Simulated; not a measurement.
## Electronic structure of WO$_{3}$ in real space

Input

```
crystal:
  lattice:
    - [3.7766103528, 0.0, 0.0]
    - [0.0, 3.7766103528, 0.0]
    - [0.0, 0.0, 3.7766103528]
  atoms:
    - { symbol: W, position: [0.0, 0.0, 0.0] }
    - { symbol: O, position: [0.0, 0.0, 0.5] }
    - { symbol: O, position: [0.0, 0.5, 0.0] }
    - { symbol: O, position: [0.5, 0.0, 0.0] }
basis:
  ecutwfc: 520.0
kpoints:
  mp_grid: { grid: [10, 10, 10] }
hamiltonian:
  xc: lda
  pseudopotentials: { kind: paw, paw: { folder: soft_1 } }
scf:
  occupations: { method: gaussian, width: 0.05 }
output:
  forces: true
  stress: true
  eigenvalues: true
  write_density: true
  write_potential: true
  elf: true
  volumetric_format: npy
```

Command:

```sh
dft run input.yaml --threads 1 --pin off --max-ram 2048MiB --backend cpu --events-out ev --progress --plain --runs-dir out
```

Below, planes, directions and counts refer to the conventional cell (a = 3.78 Å, b = 3.78 Å, c = 3.78 Å, α = 90.00°, β = 90.00°, γ = 90.00°).

Space group Pm-3m; a structure from a database of computed crystals, not necessarily the ambient phase; PAW files of the earlier set (soft_1).

The calculation used an electronic-structure code, DFT LDA, scalar-relativistic, plane waves, PAW.

In a PAW calculation such maps are meaningful between the atoms, not at the nuclei.

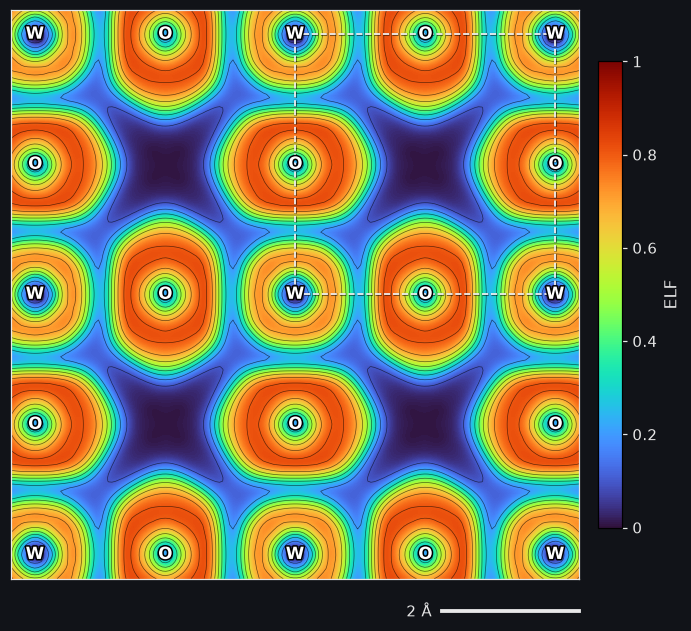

Figure 1. ELF on the (100) plane of the conventional cell.

### Interpret the plot.

The plane passes through W and O nuclei.
W–O (1.89 Å): the ELF peaks at about 0.80 in the valence shell of O, 0.5 Å from its nucleus, and drops to about 0.25 between the two atoms.
The features right at W lie inside the PAW spheres, where the map follows smoothed inner orbitals and isn't to be read closely.

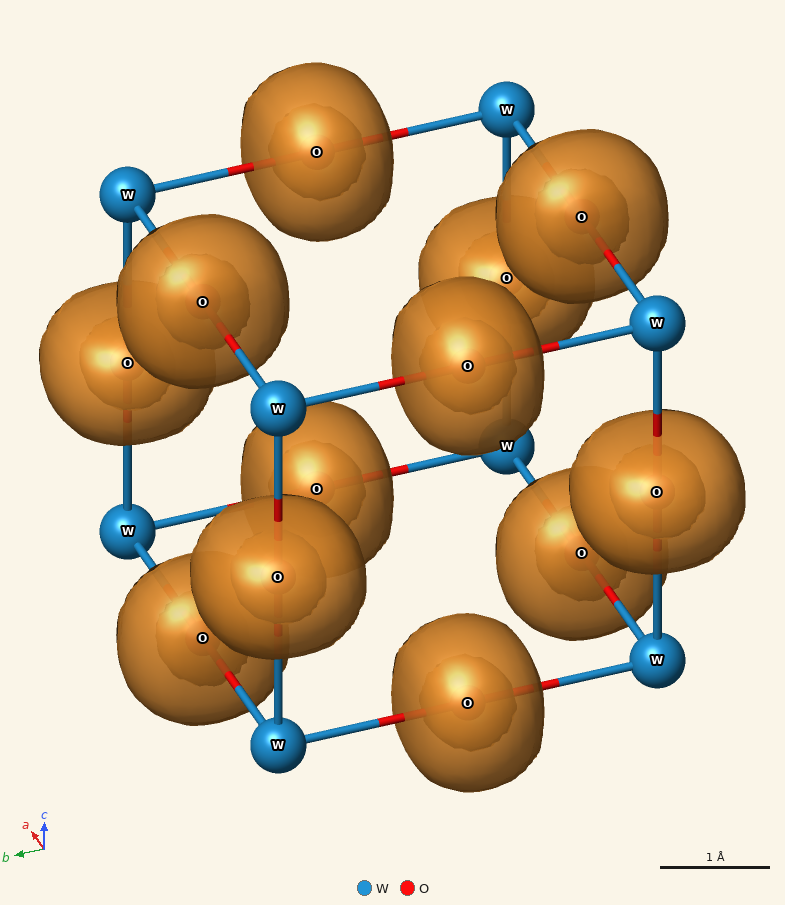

Figure 2. Isosurface of the electron localisation function at 0.75 (orange), seen at an oblique angle. Only the valence region is drawn (cores and ρ < 0.01 e/Å³ removed). Sticks mark near contacts.

### Describe the localisation domains.

The surface consists of three regions wrapped around O (the valence shell of each), counted in one cell of 4 atoms. Regions shared between cells count once.

### Metal or insulator at this level of theory?

It is gapped, with a Kohn–Sham gap of 0.57 eV on the k-point mesh (the band edges may lie off the mesh, which would make the gap smaller).

The LDA single point behind this (4 atoms in its input) took 12 s of wall time on one thread of Arm Neoverse N1, with a peak memory of 0.34 GiB. The host was shared, so the time is rough. The program was a development build.
